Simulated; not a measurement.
# MnGa4: which magnetic order is lowest

Aim: find out whether MnGa4 carries moments, and which collinear order costs least.

Program: an electronic-structure code. Level of theory: PBE; plane-wave spin-polarised DFT, collinear, PAW, self-consistent single point; PAW set soft_1. Results are calculated unless marked as measured.

**Measured values to reproduce.**

“Antiferromagnetic ground state in the MnGa4 intermetallic compound” (2018, arxiv:1802.03256) reports for MnGa4, cubic PtHg4 type, by neutron powder diffraction (annealed stoichiometric polycrystalline sample, 1.5 K): moment (ordered moment per Mn) 0.8 ± 0.03 μB.

This is a report of a sequence of runs, with most program output left out.

In doubt: couplings from runs with rigid moments are approximate, which bears on exchange couplings and what follows from them.

## 1. The starting structure

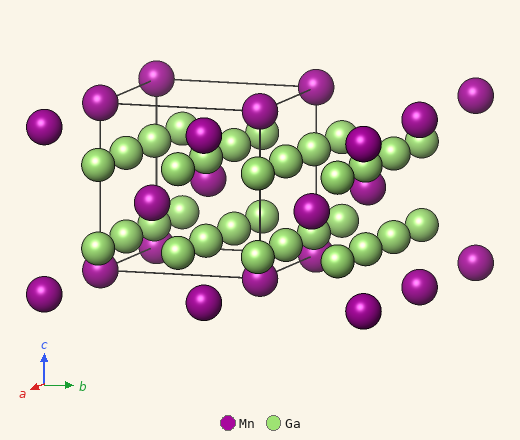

Start, viewed slightly off an axis; manganese purple, gallium green. 2×2×1 cells are drawn. This picture shows the conventional cell, with its axes. Some periodic images of atoms are drawn too.

## 2. Order 1, typed as ferro +

The density is converged from the given moments; the state reached depends on that start.

All moments start parallel, the simplest order.

Contents of input.yaml:

```yaml
crystal:
  lattice:
    - [-2.77186439, 2.77186439, 2.77186439]
    - [2.77186439, -2.77186439, 2.77186439]
    - [2.77186439, 2.77186439, -2.77186439]
  atoms:
    - { symbol: Mn, position: [0.0, 0.0, 0.0], spin: 3.5 }
    - { symbol: Ga, position: [0.0, 0.0, 0.5] }
    - { symbol: Ga, position: [0.0, 0.5, 0.0] }
    - { symbol: Ga, position: [0.5, 0.0, 0.0] }
    - { symbol: Ga, position: [0.5, 0.5, 0.5] }
magnetization:
  spin_polarized: true
kpoints:
  mp_grid: { grid: [8, 8, 8] }
hamiltonian:
  xc: pbe
  pseudopotentials: { kind: paw, paw: { folder: soft_1 } }
scf:
  occupations: { method: fermi_dirac, width: 0.05 }
  lower_state_search: "off"
checkpoint:
  write: ground.run
  compress: false
  write_wavefunctions: false
  write_every: 100000
```

On the command line:

```
> dft run input.yaml --threads 4 --pin off --max-ram 8192MiB --backend cpu --events-out ev --progress --plain --runs-dir out
```

Elapsed: 8.4 s, on 4 threads of Arm Neoverse N1, shared host; peak memory 0.48 GiB; 32 s of CPU time.

Site moment by atom:

| atom | site moment (μB) |
| --- | --- |
| Mn1 | 0.687 |
| Ga2 | -0.009 |
| Ga3 | -0.009 |
| Ga4 | -0.009 |
| Ga5 | -0.009 |

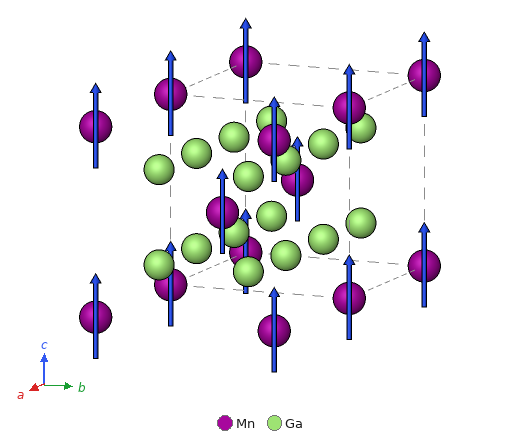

Site moment as arrows, the longest 0.687 μB. Up and down stand for the sign. Arrows give size and sign along the axis of quantisation, drawn up and down the page. 2×1×1 conventional cells are drawn. Some periodic images of atoms are drawn too.

The run ends ferromagnetic, with moments up to 0.687 μB.

## 3. Order 2, typed as antiferro q=(1/2,1/2,1/2) +−

Wavevectors q are in fractions of the reciprocal vectors of the first cell as typed.

Opposed moments come next; the k mesh has the same density, so that energies compare.

The cell is doubled to 10 atoms to hold this order.

input.yaml, the sections that differ from step 2:

```yaml
crystal:
  lattice:
    - [-5.54372878, 5.54372878, 5.54372878]
    - [0.0, 0.0, 5.54372878]
    - [0.0, 5.54372878, 0.0]
  atoms:
    - { symbol: Mn, position: [0.0, 0.0, 0.0], spin: 3.5 }
    - { symbol: Mn, position: [0.5, 0.0, 0.0], spin: -3.5 }
    - { symbol: Ga, position: [0.75, 0.0, 0.5] }
    - { symbol: Ga, position: [0.25, 0.0, 0.5] }
    - { symbol: Ga, position: [0.75, 0.5, 0.0] }
    - { symbol: Ga, position: [0.25, 0.5, 0.0] }
    - { symbol: Ga, position: [0.25, 0.0, 0.0] }
    - { symbol: Ga, position: [0.75, 0.0, 0.0] }
    - { symbol: Ga, position: [0.75, 0.5, 0.5] }
    - { symbol: Ga, position: [0.25, 0.5, 0.5] }
kpoints:
  mp_grid: { grid: [4, 8, 8] }
# magnetization, hamiltonian, scf, checkpoint: as in step 2
```

It took 13 s on 4 threads; peak memory 0.86 GiB; 49 s of CPU time.

Site moment by atom:

| atom | site moment (μB) |
| --- | --- |
| Mn1 | 1.11 |
| Mn2 | -1.11 |
| Ga3 | 0.00 |
| Ga4 | 0.00 |
| Ga5 | 0.00 |
| Ga6 | 0.00 |
| Ga7 | 0.00 |
| Ga8 | 0.00 |
| Ga9 | 0.00 |
| Ga10 | 0.00 |

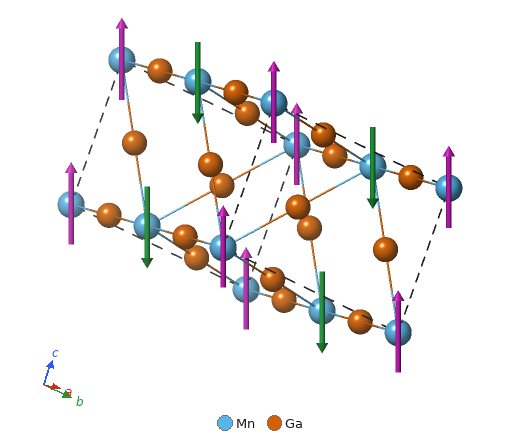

Site moment as arrows, the longest 1.11 μB. Up and down stand for the sign. Arrows give size and sign along the axis of quantisation, drawn up and down the page. The two directions have two colours. Some periodic images of atoms are drawn too.

The run ends antiferromagnetic, with moments up to 1.11 μB, 7.88 meV an atom below the first run in free energy.

## 4. Start 3: antiferro q=(0,0,1/2) +−

This order needs a doubled cell of 10 atoms.

This run holds the same structure in another cell (a 9.602 → 4.801 Å, b 5.544 → 4.801 Å, c 5.544 → 9.602 Å, α 90.0 → 109.5°, β 54.7 → 109.5°, γ 54.7 → 109.5°).

input.yaml, the sections that differ from step 3:

```yaml
crystal:
  lattice:
    - [-2.77186439, 2.77186439, 2.77186439]
    - [2.77186439, -2.77186439, 2.77186439]
    - [5.54372878, 5.54372878, -5.54372878]
  atoms:
    - { symbol: Mn, position: [0.0, 0.0, 0.0], spin: 3.5 }
    - { symbol: Mn, position: [0.0, 0.0, 0.5], spin: -3.5 }
    - { symbol: Ga, position: [0.0, 0.0, 0.25] }
    - { symbol: Ga, position: [0.0, 0.0, 0.75] }
    - { symbol: Ga, position: [0.0, 0.5, 0.0] }
    - { symbol: Ga, position: [0.0, 0.5, 0.5] }
    - { symbol: Ga, position: [0.5, 0.0, 0.0] }
    - { symbol: Ga, position: [0.5, 0.0, 0.5] }
    - { symbol: Ga, position: [0.5, 0.5, 0.25] }
    - { symbol: Ga, position: [0.5, 0.5, 0.75] }
kpoints:
  mp_grid: { grid: [8, 8, 4] }
# magnetization, hamiltonian, scf, checkpoint: as in step 3
```

Wall time 37 s (4 threads); peak memory 1.2 GiB; 2.4 min of CPU time.

Site moment by atom:

| atom | site moment (μB) |
| --- | --- |
| Mn1 | 0.459 |
| Mn2 | -0.459 |
| Ga3 | 0.000 |
| Ga4 | 0.000 |
| Ga5 | -0.009 |
| Ga6 | 0.009 |
| Ga7 | -0.009 |
| Ga8 | 0.009 |
| Ga9 | 0.000 |
| Ga10 | 0.000 |

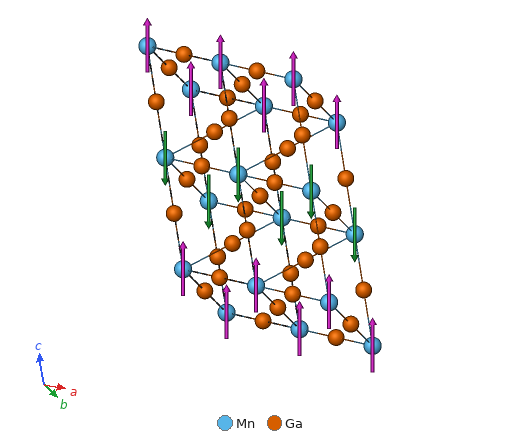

Site moment as arrows, the longest 0.459 μB. Up and down stand for the sign. Arrows give size and sign along the axis of quantisation, drawn up and down the page. The two directions have two colours. 2×1×1 cells are drawn. Some periodic images of atoms are drawn too.

The run ends antiferromagnetic, with moments up to 0.459 μB, 6.10 meV an atom above the first run in free energy.

## 5. The states side by side

Lowest of the starts tried; no proof of the ground state. Ranking, by row:

| typed order | final state | order kept | energy over the lowest (meV an atom) | energy (meV a magnetic atom) | largest moment (μB) | net moment (μB a cell) | atoms |
| --- | --- | --- | --- | --- | --- | --- | --- |
| antiferro q=(1/2,1/2,1/2) +- | antiferromagnetic | yes | 0 | 0 | 1.108 | 0 | 10 |
| ferro + | ferromagnetic | yes | 7.884 | 39.42 | 0.687 | 0.674 | 5 |
| antiferro q=(0,0,1/2) +- | antiferromagnetic | yes | 13.99 | 69.95 | 0.459 | 0 | 10 |

## 6. Do the couplings give these energies?

Couplings from a run on the lowest state (rigid moments), the nearest shells, then any above a tenth of the largest J:

| pair | distance (Å) | mean J (meV) | range within the shell (meV) |
| --- | --- | --- | --- |
| Mn–Mn | 4.80 | -3.33 | 0 |
| Mn–Mn | 5.54 | 5.66 | 0 |
| Mn–Mn | 7.84 | -0.0411 | 0 |
| Mn–Mn | 9.19 | -0.113 | 0 |

With E = −Σ J e·e over ordered pairs, summed pair by pair out to 9.60 Å, the orders cost (meV a magnetic atom):

| typed order | self-consistent | from the couplings |
| --- | --- | --- |
| antiferro q=(1/2,1/2,1/2) +- | 0.0 | 0.0 |
| ferro + | 39.4 | 58.7 |
| antiferro q=(0,0,1/2) +- | 69.9 | 73.9 |

## 7. Outcome

* lowest state found: antiferromagnetic (typed antiferro q=(1/2,1/2,1/2) +−)
* largest site moment in that state: 1.11 μB
* net moment a cell in that state: 0 μB
* next state: ferromagnetic, 39.4 meV a magnetic atom higher

**Reading.** Of the runs that finished, the antiferromagnetic state from the start «antiferro q=(1/2,1/2,1/2) +−» lies lowest, with moments up to 1.11 μB, 39 meV a magnetic atom below the next, a ferromagnetic state. The couplings rank the orders as the self-consistent runs do; the largest miss is 19.2 meV, on an order at 39.4 meV.

Caveats: Only free energies at a smearing of 0.05 eV are compared; with states at the Fermi level the differences shift at zero width. Only 3 distinct end states were reached, which is no proof of the ground state: further patterns and wavevectors are not in the ranking. Computed site moments are spin alone, inside a sphere; measured ones hold the orbital part as well. The cell is a computed entry of a database, at its computed volume; whether it is the phase that this substance takes at low temperature was not checked, so the results belong to this structure alone. The program's own search for lower states was off in the run that this rests on.

Calculation against experiment:

| quantity | measured | PBE |
| --- | --- | --- |
| moment (Mn) (μB) | 0.8 | 1.11 (+38.5 %) |

Measured values from arxiv:1802.03256 (2018).

**Verdict.** The moment is off by +38.5 %. No cell relaxation is part of this session.

[Logs and program files are shortened in this print: banners, set-up blocks, solver, clock and traceback lines can be left out without a mark of their own.]

[Logs are printed without paths, hosts, clocks, repeated set-up lines and the standing remarks that a program may print on its own settings, such as how far it seeks lower states.]

[Hosts, paths, dates, database ids (printed as entryN), source tags and the programs' standing remarks are cut or masked in the printed files.]

[Where a cell is said to come from a database of computed structures, the database is the Materials Project.]
